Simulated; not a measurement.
# CH₅NZn: single points with varied inputs

Aim: run CH₅NZn under a spread of inputs, and see what each costs and gives.

Program: an electronic-structure code, Gaussian basis. Level of theory: the settings change from run to run. These are calculated values, not measurements.

### Step 1. The molecule

An earlier PBE0-D4 in a triple-zeta def2 set relaxation fixed the geometry.

SMILES `C[NH][ZnH]`, 8 atoms, charge 0, spin multiplicity 1.

Atoms are counted from 1 here; the program's logs count them from 0.

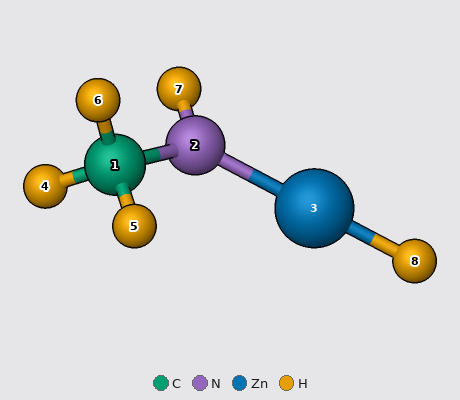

The structure; carbon teal, nitrogen purple, zinc blue, hydrogen amber; atoms are numbered from 1 in the order of the file.

### Step 2. B97M-V/cc-pVTZ

Options: unrestricted orbitals, atoms shaken by 0.03 Å.

The input, in.yaml:

```yaml
crystal:
  periodic: [false, false, false]
  atoms:
    - {symbol: C, position_ang: [-0.668342, 0.843551, -0.187847]}
    - {symbol: N, position_ang: [0.558826, 0.113418, -0.000782]}
    - {symbol: Zn, position_ang: [0.893000, -1.646862, 0.244437]}
    - {symbol: H, position_ang: [-0.683471, 1.307307, -1.189541]}
    - {symbol: H, position_ang: [-1.528729, 0.099975, -0.143663]}
    - {symbol: H, position_ang: [-0.834766, 1.544531, 0.536629]}
    - {symbol: H, position_ang: [1.348718, 0.761431, -0.073927]}
    - {symbol: H, position_ang: [1.128149, -3.103501, 0.597737]}
basis:
  gaussian: {orbitals: cc-pVTZ}
magnetization: {spin_polarized: true, initial_magnetization: 0}
hamiltonian: {xc: {name: B97M-V}}
output: {forces: true}
```

Launch:

```
dft run in.yaml --threads 2 --pin off --events-out ev --progress --plain --max-ram 4352MiB
```

Standard output:

```text
Functional definition: B97M-V
  name "B97M-V"
  cite "Mardirossian & Head-Gordon, J. Chem. Phys. 142, 074111 (2015) doi:10.1063/1.4907719"
  cite "Becke, J. Chem. Phys. 107, 8554 (1997) doi:10.1063/1.475007"
  cite "Vydrov & Van Voorhis, J. Chem. Phys. 133, 244103 (2010) doi:10.1063/1.3521275"
  # Of w^i u^j: cxij and so on, Table III.
  parameter cx00 = 1.000
  parameter cx01 = 1.308
  parameter cx02 = 1.901
  parameter cx10 = 0.416
  parameter cx11 = 3.070
  parameter css00 = 1.000
  parameter css02 = -1.855
  parameter css10 = -5.668
  parameter css32 = -20.497
  parameter css42 = -20.364
  parameter cos00 = 1.000
  parameter cos01 = 1.573
  parameter cos03 = -6.298
  parameter cos10 = 2.535
  parameter cos32 = -6.427
  parameter b = 6.0
  parameter c = 0.01
  gx(w, u) = cx00 + cx01*u + cx02*u^2 + (cx10 + cx11*u)*w
  gss(w, u) = css00 + css02*u^2 + css10*w + (css32*w^3 + css42*w^4)*u^2
  gos(w, u) = cos00 + cos01*u + cos03*u^3 + cos10*w + cos32*w^3*u^2
  exchange = spin_sum(e_x_unif_s*gx(b97_w, b97_u_x))
  correlation = spin_sum(e_c_pw_mod_same_spin*gss(b97_w, b97_u_same))
      + integral(e_c_pw_mod_opposite_spin*gos(b97_w_opposite, b97_u_opposite)) + vv10(b, c)
1149 factors; their error is unknown
mean field evaluation 1: about -51008.5197 eV, gradient 5.4e1 eV
mean field evaluation 2: about -50939.8080 eV, gradient 1.3e2 eV
mean field evaluation 4: about -51019.3900 eV, gradient 1.3e1 eV
mean field evaluation 8: about -51019.9405 eV, gradient 2.9e-1 eV
mean field evaluation 16: about -51019.9107 eV, gradient 1.6e-4 eV
mean field -51019.91068997 eV, -1874.9471353190 hartree, gradient 4.8e-5 eV, S^2 0.000000; 0 other end points of the search recorded, 0 dependent functions left out
the calculation of the forces begins
reference -51019.91075804 eV, -1874.9471378203 hartree; 24, 24 occupied and 174, 174 virtual orbitals, 1149 factors
Total energy: -51019.91075804 eV, -1874.9471378203 hartree
Atom 0 at    -0.668342     0.843551    -0.187847 Å, force    -0.693720    -3.061182    -2.332539 eV/Å
Atom 1 at     0.558826     0.113418    -0.000782 Å, force     1.117235     0.546150     0.097484 eV/Å
Atom 2 at     0.893000    -1.646862     0.244437 Å, force    -0.167772     0.152857     0.149752 eV/Å
Atom 3 at    -0.683471     1.307307    -1.189541 Å, force    -0.314002     0.003340     0.425244 eV/Å
Atom 4 at    -1.528729     0.099975    -0.143663 Å, force     0.909868     1.108718    -0.143985 eV/Å
Atom 5 at    -0.834766     1.544531     0.536629 Å, force    -0.435189     1.920387     1.815716 eV/Å
Atom 6 at     1.348718     0.761431    -0.073927 Å, force    -0.472326    -0.626515     0.082903 eV/Å
Atom 7 at     1.128149    -3.103501     0.597737 Å, force     0.055906    -0.043755    -0.094574 eV/Å
Dipole moment:     0.045845     0.175577    -0.053320 e Å
```

Wall time 9.5 s (2 threads of INTEL XEON PLATINUM 8581C at 2.30GHz, shared host); peak memory 0.45 GiB.

Largest force 3.911 eV/Å, dipole 0.91 D, ⟨S²⟩ 0.000.

### Step 3. HSE06/def2-SVPD

Set apart from the defaults: charge +1, multiplicity 2, atoms shaken by 0.03 Å, finite nuclei, a point charge of 2.00 e beside it, D3(BJ) with three-body dispersion, the search for lower states set to full.

The input, in.yaml:

```yaml
crystal:
  periodic: [false, false, false]
  atoms:
    - {symbol: C, position_ang: [-0.698685, 0.847153, -0.139533]}
    - {symbol: N, position_ang: [0.575392, 0.096194, 0.011424]}
    - {symbol: Zn, position_ang: [0.894034, -1.653323, 0.285233]}
    - {symbol: H, position_ang: [-0.759655, 1.307754, -1.228907]}
    - {symbol: H, position_ang: [-1.573010, 0.076206, -0.141587]}
    - {symbol: H, position_ang: [-0.938087, 1.602058, 0.588698]}
    - {symbol: H, position_ang: [1.371418, 0.772127, -0.016618]}
    - {symbol: H, position_ang: [1.101330, -3.134316, 0.533825]}
basis:
  gaussian: {orbitals: def2-SVPD, nuclear_model: gaussian, point_charges: [{charge: 2.00, position_ang: [5.905, 0.730, 0.373]}]}
total_charge: 1
magnetization: {spin_polarized: true, initial_magnetization: 1}
hamiltonian: {xc: {name: HSE06}, dispersion: d3bjatm}
scf: {lower_state_search: full}
output: {forces: true}
```

Same command.

Standard output:

```text
Functional definition: HSE06
  name "HSE06"
  cite "Heyd, Scuseria & Ernzerhof, J. Chem. Phys. 118, 8207 (2003) doi:10.1063/1.1564060"
  cite "Krukau, Vydrov, Izmaylov & Scuseria, J. Chem. Phys. 125, 224106 (2006) doi:10.1063/1.2404663"
  cite "Heyd & Scuseria, J. Chem. Phys. 120, 7274 (2004) doi:10.1063/1.1668634"
  cite "Ernzerhof & Perdew, J. Chem. Phys. 109, 3313 (1998) doi:10.1063/1.476928"
  cite "Perdew, Burke & Ernzerhof, Phys. Rev. Lett. 77, 3865 (1996) doi:10.1103/PhysRevLett.77.3865"
  parent pbe
  parameter a = 0.25
  parameter omega = 0.11/bohr
  # The whole range is PBE's own exchange, as in plane waves. The composition of these papers is wPBEh.
  exchange = pbe_x - a*pbe_x_sr(omega) + a*exact_x_sr(omega)
  correlation = pbe_c
1109 factors; integrals over basis functions are off by at most 1.2e-3 eV
129 factors; integrals over basis functions are off by at most 1.4e-6 eV
mean field evaluation 1: about -50970.5578 eV, gradient 7.0e1 eV
mean field evaluation 2: about -50970.6443 eV, gradient 7.0e1 eV
mean field evaluation 4: about -50990.5224 eV, gradient 1.8e1 eV
mean field evaluation 8: about -50995.5146 eV, gradient 4.6e0 eV
mean field evaluation 16: about -50995.6674 eV, gradient 1.4e-2 eV
mean field evaluation 32: about -50937.1949 eV, gradient 9.2e1 eV
mean field evaluation 64: about -50994.6226 eV, gradient 1.3e1 eV
mean field evaluation 96: about -50995.6674 eV, gradient 1.5e-3 eV
mean field evaluation 128: about -50995.5908 eV, gradient 1.1e0 eV
mean field evaluation 160: about -50995.6674 eV, gradient 3.1e-4 eV
mean field -50995.66740530 eV, -1874.0562110398 hartree, gradient 7.4e-5 eV, S^2 0.755420; 8 other end points of the search recorded, 0 dependent functions left out
the calculation of the forces begins
reference -50995.66745795 eV, -1874.0562129748 hartree; 24, 23 occupied and 90, 91 virtual orbitals, 1109 factors
Total energy: -50995.74411847 eV, -1874.0590301969 hartree
Atom 0 at    -0.698685     0.847153    -0.139533 Å, force    -0.980943    -3.332331    -2.591982 eV/Å
Atom 1 at     0.575392     0.096194     0.011424 Å, force    -1.226112     4.666490    -0.451986 eV/Å
Atom 2 at     0.894034    -1.653323     0.285233 Å, force    -0.398080    -2.925633     0.318652 eV/Å
Atom 3 at    -0.759655     1.307754    -1.228907 Å, force     0.434460    -0.445623     1.735490 eV/Å
Atom 4 at    -1.573010     0.076206    -0.141587 Å, force     1.399434     1.222441     0.153356 eV/Å
Atom 5 at    -0.938087     1.602058     0.588698 Å, force     0.444600     0.913750     0.724057 eV/Å
Atom 6 at     1.371418     0.772127    -0.016618 Å, force    -0.745285    -0.372714     0.051016 eV/Å
Atom 7 at     1.101330    -3.134316     0.533825 Å, force     0.240002     0.142560     0.008256 eV/Å
Dipole moment:    -0.488933     0.844624    -0.180533 e Å
```

It took 11 s on 2 threads of INTEL XEON PLATINUM 8581C at 2.30GHz, shared host; peak memory 0.48 GiB.

Largest force 4.846 eV/Å, ⟨S²⟩ 0.755.

### Step 4. B97/6-31G

The input, in.yaml:

```yaml
crystal:
  periodic: [false, false, false]
  atoms:
    - {symbol: C, position_ang: [-0.678650, 0.810389, -0.194809]}
    - {symbol: N, position_ang: [0.576159, 0.130629, 0.023867]}
    - {symbol: Zn, position_ang: [0.860858, -1.631806, 0.318249]}
    - {symbol: H, position_ang: [-0.728137, 1.307280, -1.173752]}
    - {symbol: H, position_ang: [-1.510730, 0.101885, -0.164130]}
    - {symbol: H, position_ang: [-0.889048, 1.571938, 0.569046]}
    - {symbol: H, position_ang: [1.357723, 0.765697, -0.000265]}
    - {symbol: H, position_ang: [1.103924, -3.113010, 0.565993]}
basis:
  gaussian: {orbitals: 6-31G}
hamiltonian: {xc: {name: B97}}
```

Same command.

Standard output:

```text
Functional definition: B97
  name "B97"
  cite "Becke, J. Chem. Phys. 107, 8554 (1997) doi:10.1063/1.475007"
  parameter cx = 0.1943
  parameter cx0 = 0.8094
  parameter cx1 = 0.5073
  parameter cx2 = 0.7481
  parameter css0 = 0.1737
  parameter css1 = 2.3487
  parameter css2 = -2.4868
  parameter cos0 = 0.9454
  parameter cos1 = 0.7471
  parameter cos2 = -4.5961
  exchange = spin_sum(e_x_unif_s*poly(b97_u_x, cx0, cx1, cx2)) + cx*exact_x
  correlation = spin_sum(e_c_pw_same_spin*poly(b97_u_same, css0, css1, css2))
      + integral(e_c_pw_opposite_spin*poly(b97_u_opposite, cos0, cos1, cos2))
709 factors; integrals over basis functions are off by at most 3.7e-4 eV
mean field evaluation 1: about -51006.9538 eV, gradient 6.2e1 eV
mean field evaluation 2: about -50971.9604 eV, gradient 1.2e2 eV
mean field evaluation 4: about -51014.5198 eV, gradient 1.1e1 eV
mean field evaluation 8: about -51014.8370 eV, gradient 8.2e-1 eV
mean field evaluation 16: about -51014.8391 eV, gradient 6.1e-5 eV
mean field -51014.83910329 eV, -1874.7607579462 hartree, gradient 6.1e-5 eV, S^2 0.000000; 0 other end points of the search recorded, 0 dependent functions left out
reference -51014.83912895 eV, -1874.7607588890 hartree; 24, 24 occupied and 33, 33 virtual orbitals, 709 factors
Total energy: -51014.83912895 eV, -1874.7607588890 hartree
```

Run time: 1.4 s. Hardware: 2 threads of INTEL XEON PLATINUM 8581C at 2.30GHz, shared host.

### Step 5. BHLYP/6-31G

This run has charge +1, multiplicity 2, D3(BJ) with three-body dispersion.

Changes to in.yaml since step 4:

```diff
@@ -13,2 +13,5 @@
   gaussian: {orbitals: 6-31G}
-hamiltonian: {xc: {name: B97}}
+total_charge: 1
+magnetization: {spin_polarized: true, initial_magnetization: 1}
+hamiltonian: {xc: {name: BHLYP}, dispersion: d3bjatm}
+output: {forces: true}
```

Launched as before.

Standard output:

```text
Functional definition: BHLYP
  name "BHLYP"
  cite "Becke, J. Chem. Phys. 98, 1372 (1993) doi:10.1063/1.464304"
  cite "Becke, Phys. Rev. A 38, 3098 (1988) doi:10.1103/PhysRevA.38.3098"
  cite "Lee, Yang & Parr, Phys. Rev. B 37, 785 (1988) doi:10.1103/PhysRevB.37.785"
  parameter a = 0.5
  exchange = (1 - a)*b88_x + a*exact_x
  correlation = lyp_c
708 factors; integrals over basis functions are off by at most 3.7e-4 eV
mean field evaluation 1: about -50988.5104 eV, gradient 5.7e1 eV
mean field evaluation 2: about -50939.9229 eV, gradient 1.0e2 eV
mean field evaluation 4: about -51007.4274 eV, gradient 5.8e0 eV
mean field evaluation 8: about -51007.6217 eV, gradient 1.9e-1 eV
mean field evaluation 16: about -51007.6225 eV, gradient 2.0e-4 eV
mean field -51007.62249201 eV, -1874.4955523732 hartree, gradient 4.4e-5 eV, S^2 0.755504; 0 other end points of the search recorded, 0 dependent functions left out
the calculation of the forces begins
reference -51007.62264233 eV, -1874.4955578972 hartree; 24, 23 occupied and 33, 34 virtual orbitals, 708 factors
Total energy: -51007.78740104 eV, -1874.5016126683 hartree
Atom 0 at    -0.678650     0.810389    -0.194809 Å, force    -1.194495    -0.474064    -0.040552 eV/Å
Atom 1 at     0.576159     0.130629     0.023867 Å, force    -0.674673     2.267391    -0.403921 eV/Å
Atom 2 at     0.860858    -1.631806     0.318249 Å, force     0.334987    -2.454866     0.403595 eV/Å
Atom 3 at    -0.728137     1.307280    -1.173752 Å, force     0.406787    -0.013018     0.254259 eV/Å
Atom 4 at    -1.510730     0.101885    -0.164130 Å, force     0.338317     0.149463     0.008988 eV/Å
Atom 5 at    -0.889048     1.571938     0.569046 Å, force     0.446760    -0.077405    -0.161842 eV/Å
Atom 6 at     1.357723     0.765697    -0.000265 Å, force     0.390515     0.324638    -0.013925 eV/Å
Atom 7 at     1.103924    -3.113010     0.565993 Å, force    -0.048198     0.277862    -0.046603 eV/Å
Dipole moment:    -0.130405     0.922386    -0.152139 e Å
```

Run time: 1.3 s. Hardware: 2 threads of INTEL XEON PLATINUM 8581C at 2.30GHz, shared host.

Largest force 2.510 eV/Å, ⟨S²⟩ 0.756.

### Step 6. revPBE0/def2-mTZVPP

Options: multiplicity 3, restricted open-shell orbitals, coordinates scaled by 0.96, D4 dispersion, the search for lower states set to light.

The input, in.yaml:

```yaml
crystal:
  periodic: [false, false, false]
  atoms:
    - {symbol: C, position_ang: [-0.651504, 0.777973, -0.187017]}
    - {symbol: N, position_ang: [0.553112, 0.125403, 0.022913]}
    - {symbol: Zn, position_ang: [0.826424, -1.566534, 0.305519]}
    - {symbol: H, position_ang: [-0.699012, 1.254989, -1.126801]}
    - {symbol: H, position_ang: [-1.450300, 0.097809, -0.157565]}
    - {symbol: H, position_ang: [-0.853486, 1.509061, 0.546284]}
    - {symbol: H, position_ang: [1.303414, 0.735069, -0.000254]}
    - {symbol: H, position_ang: [1.059767, -2.988490, 0.543353]}
basis:
  gaussian: {orbitals: def2-mTZVPP}
magnetization: {spin_polarized: false, initial_magnetization: 2}
hamiltonian: {xc: {name: revPBE0}, dispersion: d4}
scf: {lower_state_search: light}
```

The command is unchanged.

Standard output:

```text
Functional definition: revPBE0
  name "revPBE0"
  cite "Zhang & Yang, Phys. Rev. Lett. 80, 890 (1998) doi:10.1103/PhysRevLett.80.890"
  cite "Adamo & Barone, J. Chem. Phys. 110, 6158 (1999) doi:10.1063/1.478522"
  cite "Perdew, Burke & Ernzerhof, Phys. Rev. Lett. 77, 3865 (1996) doi:10.1103/PhysRevLett.77.3865"
  parameter a = 0.25
  parameter kappa = 1.245
  parameter beta = 0.06672455060314922
  exchange = (1 - a)*pbe_x(kappa = kappa, mu = beta*pi^2/3) + a*exact_x
  correlation = pbe_c(beta = beta)
991 factors; integrals over basis functions are off by at most 1.4e-3 eV
mean field evaluation 1: about -51000.8983 eV, gradient 8.5e1 eV
mean field evaluation 2: about -51000.9281 eV, gradient 8.5e1 eV
mean field evaluation 4: about -51016.7713 eV, gradient 2.2e1 eV
mean field evaluation 8: about -51018.0954 eV, gradient 5.8e-1 eV
mean field evaluation 16: about -51018.1025 eV, gradient 2.0e-2 eV
mean field evaluation 32: about -50863.0914 eV, gradient 1.2e2 eV
mean field evaluation 64: about -50995.3336 eV, gradient 8.3e1 eV
mean field evaluation 96: about -51017.3317 eV, gradient 2.9e0 eV
mean field -51018.10255494 eV, -1874.8806875822 hartree, gradient 1.4e-5 eV, S^2 2.000000; 6 other end points of the search recorded, 0 dependent functions left out
reference -51018.10259676 eV, -1874.8806891189 hartree; 25, 23 occupied and 76, 78 virtual orbitals, 991 factors
Total energy: -51018.38777240 eV, -1874.8911691305 hartree
```

Run time: 6 s. Hardware: 2 threads of INTEL XEON PLATINUM 8581C at 2.30GHz, shared host; peak memory 0.35 GiB.

### Step 7. revPBE0/6-31G

Set apart from the defaults: D3(BJ) with three-body dispersion.

The input, in.yaml:

```yaml
crystal:
  periodic: [false, false, false]
  atoms:
    - {symbol: C, position_ang: [-0.678650, 0.810389, -0.194809]}
    - {symbol: N, position_ang: [0.576159, 0.130629, 0.023867]}
    - {symbol: Zn, position_ang: [0.860858, -1.631806, 0.318249]}
    - {symbol: H, position_ang: [-0.728137, 1.307280, -1.173752]}
    - {symbol: H, position_ang: [-1.510730, 0.101885, -0.164130]}
    - {symbol: H, position_ang: [-0.889048, 1.571938, 0.569046]}
    - {symbol: H, position_ang: [1.357723, 0.765697, -0.000265]}
    - {symbol: H, position_ang: [1.103924, -3.113010, 0.565993]}
basis:
  gaussian: {orbitals: 6-31G}
hamiltonian: {xc: {name: revPBE0}, dispersion: d3bjatm}
output: {forces: true}
```

Same command.

Standard output:

```text
Functional definition: revPBE0
  name "revPBE0"
  cite "Zhang & Yang, Phys. Rev. Lett. 80, 890 (1998) doi:10.1103/PhysRevLett.80.890"
  cite "Adamo & Barone, J. Chem. Phys. 110, 6158 (1999) doi:10.1063/1.478522"
  cite "Perdew, Burke & Ernzerhof, Phys. Rev. Lett. 77, 3865 (1996) doi:10.1103/PhysRevLett.77.3865"
  parameter a = 0.25
  parameter kappa = 1.245
  parameter beta = 0.06672455060314922
  exchange = (1 - a)*pbe_x(kappa = kappa, mu = beta*pi^2/3) + a*exact_x
  correlation = pbe_c(beta = beta)
709 factors; integrals over basis functions are off by at most 3.7e-4 eV
mean field evaluation 1: about -51006.4620 eV, gradient 5.8e1 eV
mean field evaluation 2: about -50981.7605 eV, gradient 1.1e2 eV
mean field evaluation 4: about -51013.0530 eV, gradient 8.5e0 eV
mean field evaluation 8: about -51013.3611 eV, gradient 1.0e-1 eV
mean field evaluation 16: about -51013.3611 eV, gradient 8.0e-5 eV
mean field -51013.36110959 eV, -1874.7064426793 hartree, gradient 8.0e-5 eV, S^2 0.000000; 0 other end points of the search recorded, 0 dependent functions left out
the calculation of the forces begins
reference -51013.36114626 eV, -1874.7064440268 hartree; 24, 24 occupied and 33, 33 virtual orbitals, 709 factors
Total energy: -51013.62701334 eV, -1874.7162144619 hartree
Atom 0 at    -0.678650     0.810389    -0.194809 Å, force    -0.407535     0.186630    -0.068425 eV/Å
Atom 1 at     0.576159     0.130629     0.023867 Å, force     0.367714    -0.749387     0.149888 eV/Å
Atom 2 at     0.860858    -1.631806     0.318249 Å, force    -0.110813     0.446805    -0.078079 eV/Å
Atom 3 at    -0.728137     1.307280    -1.173752 Å, force    -0.013266     0.057412    -0.085171 eV/Å
Atom 4 at    -1.510730     0.101885    -0.164130 Å, force    -0.045406    -0.091689     0.010157 eV/Å
Atom 5 at    -0.889048     1.571938     0.569046 Å, force    -0.025271     0.078293     0.061465 eV/Å
Atom 6 at     1.357723     0.765697    -0.000265 Å, force     0.220511     0.115181     0.002437 eV/Å
Atom 7 at     1.103924    -3.113010     0.565993 Å, force     0.014065    -0.043246     0.007728 eV/Å
Dipole moment:     0.017456     0.167862    -0.023741 e Å
```

Run time: 0.8 s. Hardware: 2 threads of INTEL XEON PLATINUM 8581C at 2.30GHz, shared host.

Largest force 0.848 eV/Å, dipole 0.82 D.

### Step 8. r2SCAN0/STO-3G

Options: unrestricted orbitals, D3(BJ) dispersion, the search for lower states set to full.

Changes to in.yaml since step 7:

```diff
@@ -12,4 +12,5 @@
 basis:
-  gaussian: {orbitals: 6-31G}
-hamiltonian: {xc: {name: revPBE0}, dispersion: d3bjatm}
-output: {forces: true}
+  gaussian: {orbitals: STO-3G}
+magnetization: {spin_polarized: true, initial_magnetization: 0}
+hamiltonian: {xc: {name: r2SCAN0}, dispersion: d3bj}
+scf: {lower_state_search: full}
```

The command is unchanged.

Standard output:

```text
Warning: the engine holds no damping parameters fitted to this dispersion correction and functional, so the run takes those fitted to r2scan0 beside the three-body term, which d3bj leaves out (hamiltonian.dispersion, under Limitations)
Functional definition: r2SCAN0
  name "r2SCAN0"
  cite "Bursch, Neugebauer, Ehlert & Grimme, J. Chem. Phys. 156, 134105 (2022) doi:10.1063/5.0086040"
  cite "Furness, Kaplan, Ning, Perdew & Sun, J. Phys. Chem. Lett. 11, 8208 (2020) doi:10.1021/acs.jpclett.0c02405"
  cite "Furness, Kaplan, Ning, Perdew & Sun, J. Phys. Chem. Lett. 11, 9248 (2020) doi:10.1021/acs.jpclett.0c03077"
  parent r2scan
  parameter a = 0.25
  parameter k0 = 0.174
  parameter k1 = 0.065
  parameter a1 = 4.9479
  exchange = (1 - a)*r2scan_x(k0 = k0, k1 = k1, a1 = a1) + a*exact_x
  correlation = r2scan_c
372 factors; integrals over basis functions are off by at most 6.2e-4 eV
mean field evaluation 1: about -49528.6131 eV, gradient 1.7e2 eV
mean field evaluation 2: about -49528.4191 eV, gradient 1.7e2 eV
mean field evaluation 4: about -49038.9408 eV, gradient 2.7e2 eV
mean field evaluation 8: about -49984.7113 eV, gradient 9.3e1 eV
mean field evaluation 16: about -50427.5744 eV, gradient 1.8e1 eV
mean field evaluation 32: about -50431.8232 eV, gradient 5.8e-5 eV
mean field evaluation 64: about -50431.8228 eV, gradient 9.9e-3 eV
mean field evaluation 96: about -50182.0943 eV, gradient 9.8e1 eV
mean field evaluation 128: about -50405.9338 eV, gradient 1.8e1 eV
mean field evaluation 160: about -50431.8213 eV, gradient 1.9e-4 eV
mean field evaluation 192: about -50429.0250 eV, gradient 9.8e-1 eV
mean field -50431.82322993 eV, -1853.3353197823 hartree, gradient 9.2e-6 eV, S^2 1.230723; 9 other end points of the search recorded, 0 dependent functions left out
reference -50431.82323520 eV, -1853.3353199759 hartree; 24, 24 occupied and 9, 9 virtual orbitals, 372 factors
Total energy: -50431.86018273 eV, -1853.3366777728 hartree
```

It took 19 s on 2 threads of INTEL XEON PLATINUM 8581C at 2.30GHz, shared host.

⟨S²⟩ 1.231. The spin excess of 1.23 shows a contaminated determinant.

(Continued in part 2 of 2.)

Hardware used for the timed runs behind this: 2 threads of Intel Xeon Platinum 8581C. The machines were shared, and the program was a development build.
